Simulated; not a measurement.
# Single-point calculation of EuPdH₃

The run: single-point calculation of EuPdH₃ (Pm-3m, 5 atoms in the cell). Method and program: DFT, PBE, plane waves, PAW, spin-polarised.

The structure derives from an entry of the Crystallography Open Database.

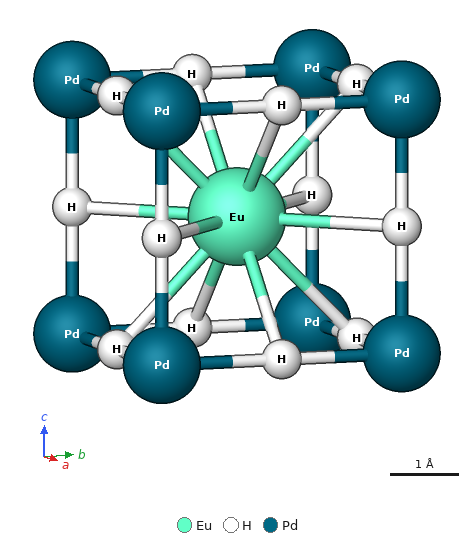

Figure 1. The structure (ball-and-stick view of the cell of the calculation, seen slightly off an axis). An atom can appear more than once, as a periodic image.

### Input
```yaml
crystal:
  lattice:
    - [3.8055552489, 0.0, 0.0]
    - [0.0, 3.8055552489, 0.0]
    - [0.0, 0.0, 3.8055552489]
  atoms:
    - { symbol: Eu, position: [0.5, 0.5, 0.5], spin: 0.5 }
    - { symbol: H, position: [0.5, 0.0, 0.0], spin: 0.5 }
    - { symbol: H, position: [0.0, 0.5, 0.0], spin: -1.0 }
    - { symbol: H, position: [0.0, 0.0, 0.5], spin: -1.0 }
    - { symbol: Pd, position: [0.0, 0.0, 0.0], spin: -4.0 }
basis:
  ecutwfc: 420
kpoints:
  mp_grid: { grid: [8, 8, 8] }
hamiltonian:
  xc: pbe
scf:
  occupations: { method: gaussian, width: 0.05 }
  lower_state_search: "off"
  convergence: { dr2_threshold: 1.0e-09 }
output:
  forces: true
  eigenvalues: true
  stress: true
magnetization:
  spin_polarized: true
```

Run on 8 threads of Intel Xeon (Sapphire Rapids), 32 GiB of memory available, shared host.

Run as:
```bash
dft run input.yaml --threads 8 --pin off --max-ram 14336MiB --backend cpu --events-out ev --progress --plain --runs-dir out
```

### Log
```
Warning: output.stress: scf.convergence.dr2_threshold = 1e-9 eV is looser than the 5e-10 eV advised for a printed stress (1e-10 eV for each atom of the cell: 5). What an SCF threshold leaves in a stress goes as its square root, and in the free energy as the threshold itself, and one threshold admits the most on a small cell: of the crystals measured, under no hybrid functional and no lock of the moments, on runs that ended without the residual-converged pass, on stresses that held no estimate of that error, the worst erred by over 100 MPa in a component at 1e-7 eV an atom and by under 5 at 1e-10. Set scf.convergence.dr2_threshold to 5e-10 eV or tighter. The threshold is an SCF's pass mark: one that does not reach it within its budget of iterations ends unconverged, or closes short of it on a stop that the run arms, and scf.convergence.dr2_threshold's page says what that costs each kind of run
Engine: dft, x86_64-unknown-linux-gnu
Pseudopotentials: kind: paw
Pseudopotential: Eu, paw, valence charge 17, recommended cutoff 420 eV (normal), Eu.paw
Pseudopotential: H, paw, valence charge 1, recommended cutoff 420 eV (normal), H.paw
Pseudopotential: Pd, paw, valence charge 18, recommended cutoff 420 eV (normal), Pd.paw
Functional definition: PBE
  parameter kappa = 0.804
  parameter beta = 0.06672455060314922
  exchange = pbe_x(kappa = kappa, mu = beta*pi^2/3)
  correlation = pbe_c(beta = beta)
Crystal: 5 atoms, lattice volume = 55.113 Å³
Basis set: ecut = 420 eV, 1045 PW (Γ), exchange–correlation on 54×54×54 points (8 copies of the dense FFT grid, shifted against one another)
Bands: 28, of which v1, the nominal top of the filled ones, is band 19 counted from 1 (18 counted from 0)
Symmetry: 16 space group operations
Space group: P4/mmm (ITA 123), of the structure as read, at distance tolerance 3.8e-5 Å
Magnetic group: BNS 123.339 (UNI 999), of the structure as read, at distance tolerance 3.8e-5 Å
k-points: 75 of 512
Non-local potential: Eu, projectors of the file, l = 0: 3, l = 1: 2, l = 2: 2, l = 3: 3
Non-local potential: H, projectors of the file, l = 0: 2, l = 1: 1
Non-local potential: Pd, projectors of the file, l = 0: 2, l = 1: 2, l = 2: 2, l = 3: 1
PAW form: soft (Blöchl's): semilocal exchange-correlation on the pseudo side does not see the compensation charge
PAW one-centre angular grid: Eu, 590 points (default); XC on 64 Gauss nodes
PAW one-centre angular grid: H, 110 points (default); XC on 64 Gauss nodes
PAW one-centre angular grid: Pd, 590 points (default); XC on 64 Gauss nodes
Initial density: superposition of atomic densities (chi_scale 0.1, normalization cell)
Starting moments: Σ|m| = 7 μB on 5 of 5 sites
Initial wavefunctions: pseudopotential atomic-orbital guess
Functional: x = pbe(κ = 0.804, μ = 0.2195149727645171), c = pbe(β = 0.06672455060314922)
SCF iter   1: F=—  HF=-15788.448867 eV  |F-HF|=—  |Δ(HF+E_count)|=         —  Δρ=4.23e-1 (↑4.23e-1 ↓3.38e-1)  dr2=3.79e2  dr2_m=7.57e0  M=-1.312 μB ∫|m|=4.877 μB  β_m=0.30  ethr=3.10e-3  ⟨swp⟩=5.4  Hψ=15569  notcnv=0  defer=6
preconditioner: auto → Kerker (q_TF=auto, 2.564 Å⁻¹)  [metal: Δε(μ)=0.000 eV  Ē_g=8.573 eV  σ=0.050 eV  W_gap=0.00  n_scr=18 (ndim 8)  ℏωp=26.5 eV  f_vac=0.000  D(μ)=34.02/eV (n_scr^D=1044)]
spin=Collinear: Kerker preconditioning applied to the charge; magnetization (m = ρ↑ − ρ↓) channel mixes plain (no charge-response kernel on spin).
SCF iter   2: F=—  HF=-15856.975426 eV  |F-HF|=—  |Δ(HF+E_count)|=    6.85e1  Δρ=5.54e-1 (↑5.54e-1 ↓4.38e-1)  dr2=4.91e2  dr2_m=8.33e0  M=-0.690 μB ∫|m|=0.815 μB  β_m=0.30  ethr=3.10e-3  ⟨swp⟩=7.4  Hψ=14501  notcnv=0  defer=422
SCF iter   3: F=—  HF=-15790.744285 eV  |F-HF|=—  |Δ(HF+E_count)|=    6.62e1  Δρ=3.41e-1 (↑3.07e-1 ↓3.41e-1)  dr2=2.01e2  dr2_m=4.21e0  M=0.784 μB ∫|m|=1.535 μB  β_m=0.30  ethr=3.10e-3  ⟨swp⟩=4.2  Hψ=11427  notcnv=0  defer=281
SCF iter   4: F=—  HF=-15904.786723 eV  |F-HF|=—  |Δ(HF+E_count)|=    1.14e2  Δρ=6.93e-1 (↑6.14e-1 ↓6.93e-1)  dr2=9.90e2  dr2_m=1.10e0  M=-1.940 μB ∫|m|=2.002 μB  β_m=0.30  ethr=3.10e-3  ⟨swp⟩=5.3  Hψ=13471  notcnv=0  defer=377
SCF iter   5: F=—  HF=-15784.630288 eV  |F-HF|=—  |Δ(HF+E_count)|=    1.20e2  Δρ=4.57e-1 (↑4.57e-1 ↓3.09e-1)  dr2=1.51e1  dr2_m=7.30e1  M=6.150 μB ∫|m|=6.635 μB  β_m=0.30  ethr=3.10e-3  ⟨swp⟩=5.8  Hψ=13750  notcnv=0  defer=494
SCF iter   6: F=—  HF=-15786.011455 eV  |F-HF|=—  |Δ(HF+E_count)|=    1.38e0  Δρ=3.12e-1 (↑3.12e-1 ↓2.63e-1)  dr2=1.64e0  dr2_m=4.17e1  M=6.737 μB ∫|m|=7.047 μB  β_m=0.30  ethr=3.10e-3  ⟨swp⟩=4.0  Hψ=10726  notcnv=0  defer=218
SCF iter   7: F=—  HF=-15787.803743 eV  |F-HF|=—  |Δ(HF+E_count)|=    1.79e0  Δρ=2.19e-1 (↑2.19e-1 ↓1.86e-1)  dr2=7.31e-1  dr2_m=2.07e1  M=6.738 μB ∫|m|=7.033 μB  β_m=0.30  ethr=3.10e-3  ⟨swp⟩=2.4  Hψ=6624  notcnv=0  defer=301
SCF iter   8: F=—  HF=-15788.707317 eV  |F-HF|=—  |Δ(HF+E_count)|=   9.04e-1  Δρ=1.40e-1 (↑1.03e-1 ↓1.40e-1)  dr2=1.05e0  dr2_m=7.43e0  M=6.639 μB ∫|m|=6.807 μB  β_m=0.30  ethr=1.92e-3  ⟨swp⟩=3.3  Hψ=8273  notcnv=0  defer=292
SCF iter   9: F=—  HF=-15789.054129 eV  |F-HF|=—  |Δ(HF+E_count)|=   3.47e-1  Δρ=1.03e-1 (↑9.72e-2 ↓1.03e-1)  dr2=7.10e-2  dr2_m=5.04e0  M=6.738 μB ∫|m|=6.945 μB  β_m=0.30  ethr=1.92e-3  ⟨swp⟩=2.4  Hψ=5807  notcnv=0  defer=273
Mixer restart at iter 9: flushing history
spin-set hold released at iteration 9 (site moments contracting): the magnetisation degrees of freedom join the quasi-Newton model from the next iteration; the mixer history was flushed
SCF iter  10: F=—  HF=-15789.307568 eV  |F-HF|=—  |Δ(HF+E_count)|=   2.53e-1  Δρ=8.13e-2 (↑8.13e-2 ↓7.26e-2)  dr2=4.30e-2  dr2_m=2.99e0  M=6.743 μB ∫|m|=7.029 μB  β_m=0.65  ethr=1.87e-4  ⟨swp⟩=2.8  Hψ=6422  notcnv=0  defer=262
SCF iter  11: F=—  HF=-15791.344674 eV  |F-HF|=—  |Δ(HF+E_count)|=    2.04e0  Δρ=2.37e-1 (↑2.37e-1 ↓2.02e-2)  dr2=2.79e1  dr2_m=7.38e0  M=5.879 μB ∫|m|=5.947 μB  β_m=0.38  ethr=1.13e-4  ⟨swp⟩=5.4  Hψ=13991  notcnv=0  defer=334  recentre
SCF iter  12: F=—  HF=-15789.584800 eV  |F-HF|=—  |Δ(HF+E_count)|=    1.76e0  Δρ=2.58e-2 (↑2.58e-2 ↓8.73e-3)  dr2=1.94e-1  dr2_m=1.40e-1  M=6.935 μB ∫|m|=7.085 μB  β_m=0.34  ethr=1.13e-4  ⟨swp⟩=5.3  Hψ=14485  notcnv=0  defer=212
SCF iter  13: F=—  HF=-15789.574669 eV  |F-HF|=—  |Δ(HF+E_count)|=   1.01e-2  Δρ=1.07e-2 (↑1.07e-2 ↓2.40e-3)  dr2=5.59e-2  dr2_m=1.62e-2  M=6.876 μB ∫|m|=7.044 μB  β_m=0.47  ethr=1.13e-4  ⟨swp⟩=2.6  Hψ=6717  notcnv=0  defer=239
SCF iter  14: F=—  HF=-15789.571040 eV  |F-HF|=—  |Δ(HF+E_count)|=   3.63e-3  Δρ=3.15e-3 (↑3.15e-3 ↓7.64e-4)  dr2=5.60e-3  dr2_m=1.22e-3  M=6.820 μB ∫|m|=7.009 μB  β_m=0.71  ethr=1.13e-4  ⟨swp⟩=2.3  Hψ=4990  notcnv=0  defer=239
SCF iter  15: F=—  HF=-15789.570865 eV  |F-HF|=—  |Δ(HF+E_count)|=   1.75e-4  Δρ=8.76e-4 (↑8.76e-4 ↓2.04e-4)  dr2=4.77e-4  dr2_m=9.43e-5  M=6.801 μB ∫|m|=6.995 μB  β_m=0.81  ethr=1.47e-5  ⟨swp⟩=1.5  Hψ=4255  notcnv=0  defer=239
SCF iter  16: F=—  HF=-15789.570896 eV  |F-HF|=—  |Δ(HF+E_count)|=   3.07e-5  Δρ=4.80e-4 (↑4.80e-4 ↓1.74e-4)  dr2=1.91e-4  dr2_m=2.78e-5  M=6.791 μB ∫|m|=6.988 μB  β_m=0.81  ethr=1.26e-6  ⟨swp⟩=2.6  Hψ=6088  notcnv=0  defer=239
SCF iter  17: F=—  HF=-15789.570902 eV  |F-HF|=—  |Δ(HF+E_count)|=   6.47e-6  Δρ=8.27e-5 (↑6.10e-5 ↓8.27e-5)  dr2=1.80e-5  dr2_m=4.58e-7  M=6.794 μB ∫|m|=6.989 μB  β_m=0.79  ethr=5.02e-7  ⟨swp⟩=1.4  Hψ=4429  notcnv=0  defer=239
SCF iter  18: F=—  HF=-15789.570893 eV  |F-HF|=—  |Δ(HF+E_count)|=   8.79e-6  Δρ=1.66e-4 (↑1.66e-4 ↓3.43e-5)  dr2=1.66e-5  dr2_m=3.15e-6  M=6.796 μB ∫|m|=6.991 μB  β_m=0.79  ethr=4.74e-8  ⟨swp⟩=2.0  Hψ=5212  notcnv=0  defer=239
SCF iter  19: F=—  HF=-15789.570895 eV  |F-HF|=—  |Δ(HF+E_count)|=   1.35e-6  Δρ=4.92e-5 (↑4.92e-5 ↓1.80e-5)  dr2=1.78e-6  dr2_m=3.45e-7  M=6.794 μB ∫|m|=6.990 μB  β_m=0.80  ethr=4.38e-8  ⟨swp⟩=1.0  Hψ=3950  notcnv=0  defer=239
SCF iter  20: F=—  HF=-15789.570894 eV  |F-HF|=—  |Δ(HF+E_count)|=   3.41e-7  Δρ=1.65e-5 (↑1.65e-5 ↓6.39e-6)  dr2=1.97e-7  dr2_m=3.93e-8  M=6.794 μB ∫|m|=6.990 μB  β_m=0.90  ethr=4.69e-9  ⟨swp⟩=1.1  Hψ=4106  notcnv=0  defer=239
SCF iter  21: F=—  HF=-15789.570894 eV  |F-HF|=—  |Δ(HF+E_count)|=  5.98e-10  Δρ=4.70e-6 (↑4.70e-6 ↓1.60e-6)  dr2=1.60e-8  dr2_m=3.05e-9  M=6.794 μB ∫|m|=6.990 μB  β_m=0.75  ethr=5.20e-10  ⟨swp⟩=1.1  Hψ=3953  notcnv=0  defer=239
SCF iter  22: F=-15789.570894 eV  HF=-15789.570894 eV  |F-HF|=7.28e-12  |Δ(HF+E_count)|=  5.40e-10  Δρ=1.55e-7 (↑1.55e-7 ↓9.82e-8)  dr2=1.78e-11  dr2_m=3.85e-12  M=6.795 μB ∫|m|=6.990 μB  ethr=2.63e-12  ⟨swp⟩=11.1  Hψ=21662  notcnv=0
SCF 1 converged in 22 iterations: F = -15789.570894 eV  dr2 = 1.78e-11
  greatest PAW one-centre occupation: 1.000 electrons in one spin orbital (limit 2), on the Eu atom at site 0 (counted from 0), in its partial waves of l = 0
```

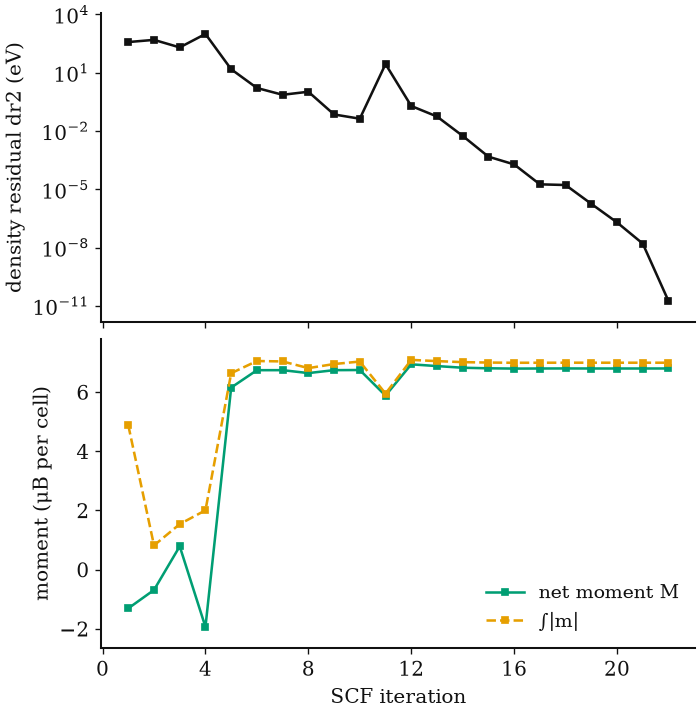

Figure 2. Convergence of the self-consistent field: density residual dr2 and magnetic moment against the SCF iteration. The residual falls unevenly and jumps up by a factor of two or more 2 times on the way down. The net moment goes from −1.3 to 6.8 μB per cell, with excursions between −1.9 and 6.9 on the way.

```
SCF converged after 22 iterations
Magnetization: 6.7945 μB (22.3973 up, 15.6027 down)
Absolute magnetization: 6.9900 μB (∫|ρ↑−ρ↓|, with the PAW one-centre terms)
Spin contamination: 0.0818 ħ² per cell (⟨S²⟩ above its minimum at these occupations)
Per-site moments (μB) at R_I (Å): [(6.643451730706713, 1.1100102431043655), (-0.015456719000287542, 0.784895770085625), (-0.015456624880462979, 0.784895770085625), (-0.015456624880461439, 0.784895770085625), (-0.04039251204577944, 0.784895770085625)]
Free energy (F): -15789.570894 eV
Harris-Foulkes:  -15789.570894 eV  (|F-HF|=7.28e-12)
Internal energy: -15789.567391 eV  (E = F + TS)
E sigma→0 (E₀):  -15789.569142 eV
Entropy (-TS):   -0.003504 eV (-0.701 meV/atom)
Fermi energy:    13.336585 eV
--- Per-component energies (eV) ---
  E_band       = -223.376940
  E_kinetic    = 908.247249
  E_local      = -4183.633356  (includes V_loc(G=0)·N_el)
  E_nonlocal   = 690.161228
  E_hartree    = 1682.755953
  E_xc         = -375.637439
  E_vxc        = -453.098693  (∫ρ·V_xc dr)
  E_paw        = -10137.644638  (= ΣΔE_a)
  E_vpaw       = -550.562378  (= ΣTr[D̂ρ^β])
  E_aug_tail   = -0.003040  (compensation charges beyond the density's cutoff)
  E_ewald      = -4373.813348
  E_smearing   = -0.003504  (= −TS)
  E_closure    = 0.000000  (closes the sum)
  Σ components = -15789.570894   (vs F -15789.570894, Δ=0.00e0)
--- Forces (eV/Å), atoms counted from 1 ---
  atom   1  Eu    -0.00000000    -0.00000000     0.00000000
  atom   2  H      0.00000000     0.00000000     0.00000000
  atom   3  H      0.00000000     0.00000000     0.00000000
  atom   4  H      0.00000000     0.00000000     0.00000000
  atom   5  Pd     0.00000000     0.00000000     0.00000000
  max |Σ_I F_I| component: 4.73e-30 eV/Å
--- Stress (GPa, compression-positive) ---
       -0.006906       0.000000       0.000000
        0.000000      -0.006904       0.000000
        0.000000       0.000000      -0.006904
  P = ⅓ Tr σ = -0.0069 GPa (-0.069 kbar)
--- Band table (eV; the first three rows and the last of 150) ---
  k-point 0 ↑: bands = ["-71.5404", "-37.2804", "-37.2804", "-37.2804", "-27.9851", "-6.6367", "-6.6367", "-6.6367", "4.4238", "6.6962", "6.6962", "10.3143", "10.3143", "10.3143", "13.0624", "13.0624", "13.0624", "13.0672", "13.0672", "13.0672", "13.1452", "14.2929", "14.2929", "18.2575", "18.2575", "18.2575", "18.2604", "18.2604"]
  k-point 1 ↑: bands = ["-71.5404", "-37.2814", "-37.2804", "-37.2804", "-27.9826", "-6.6946", "-6.6328", "-6.6328", "4.6289", "6.7389", "6.8131", "10.2846", "10.2846", "10.3240", "13.0247", "13.0709", "13.0767", "13.0767", "13.0800", "13.0800", "13.1541", "14.0304", "14.2376", "16.9435", "16.9435", "17.3366", "18.2141", "18.3481"]
  k-point 2 ↑: bands = ["-71.5404", "-37.2839", "-37.2802", "-37.2802", "-27.9767", "-6.8303", "-6.6234", "-6.6234", "5.1874", "6.8468", "7.1010", "10.2166", "10.2166", "10.3477", "12.6839", "13.0838", "13.1085", "13.1085", "13.1188", "13.1188", "13.1767", "13.2331", "14.0786", "15.8761", "15.8761", "17.3978", "17.6454", "18.1018"]
  k-point 74 ↓: bands = ["-71.5801", "-37.3275", "-37.3275", "-37.3275", "-24.8806", "-4.6667", "-4.6667", "-4.6667", "8.3105", "8.3105", "8.3105", "9.8800", "9.8800", "9.8800", "10.3969", "10.3969", "14.1061", "17.5935", "17.5935", "17.5935", "17.8380", "17.8380", "17.8380", "18.3514", "20.0693", "20.0693", "20.0693", "20.6308"]
```

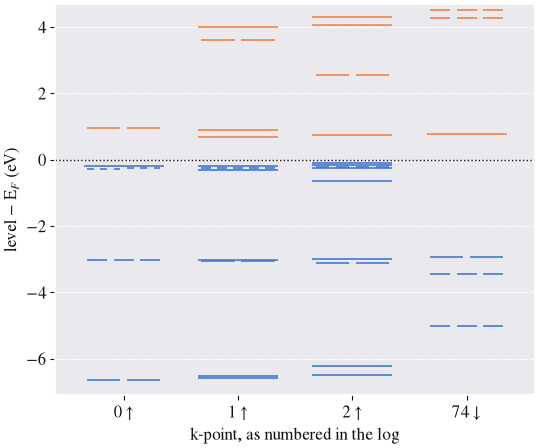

Figure 3. Kohn–Sham levels near the Fermi level (dotted) at the few k-points that the log prints; levels within 0.02 eV of each other stand side by side. The system is metallic on the full mesh.

### Summary

```tsv
quantity	value
outcome	converged
space group (tolerance 0.01 Å)	Pm-3m (221)
electrons treated	38
free energy	−15789.5709 eV
Fermi energy	13.337 eV
gap on the k-point mesh	none (metallic)
net moment of the cell	6.79 μB
integrated absolute moment	6.99 μB
pressure	−0.01 GPa
largest force (length of the vector)	under 0.001 eV/Å
wall time	2.9 s (CPU time 19 s)
peak memory	0.6 GiB
```

Settings chosen away from the usual ones: scf.convergence.dr2_threshold set to 1e-09. Warnings of the run: the SCF threshold is looser than advised for the printed stress.
